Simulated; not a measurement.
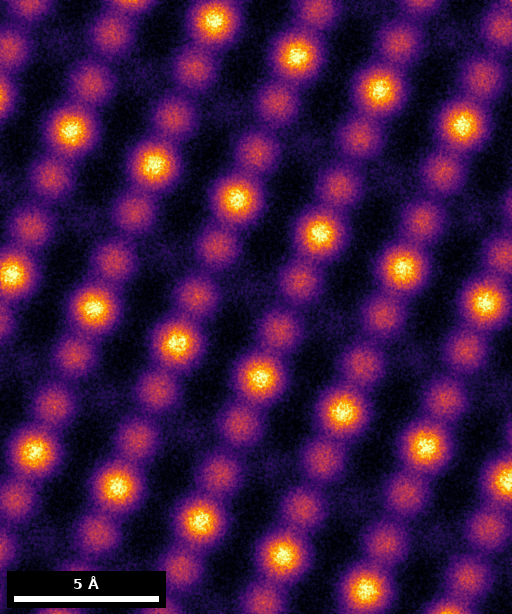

HAADF-like image of Th₄SiGe. The image is simulated as a sum over atoms of Z^1.7, blurred by a 1.16 Å probe (no channelling). The probe carries 25 % of its weight in a tail 2.5 times as wide. Shot noise was added.

> What two-dimensional lattice does the image show, and how large is its cell?

The pattern repeats on a rectangular net of 3.1 × 5.4 Å.

> What is the plane group of the image?

p2mm: mirror lines in two perpendicular directions, with twofold points where they cross.

> How many columns does the smallest repeating cell hold, and how many levels of brightness?

4 columns in the primitive cell of 16.8 Å², with 3 levels of brightness (about 100, 50, 10 % of the brightest, counted from the darkest point).

The crystal is Th₄SiGe (I422, No. 97) seen along [110]. Atomic positions: the input geometry of an electronic-structure calculation (not necessarily at equilibrium).

The PBEsol single point behind this (6 atoms in its input) took 1.7 s on 8 threads of AMD EPYC 7R43 (Zen 3), with a peak memory of 0.74 GiB. The host was shared, so the time is rough. The program was a development build.
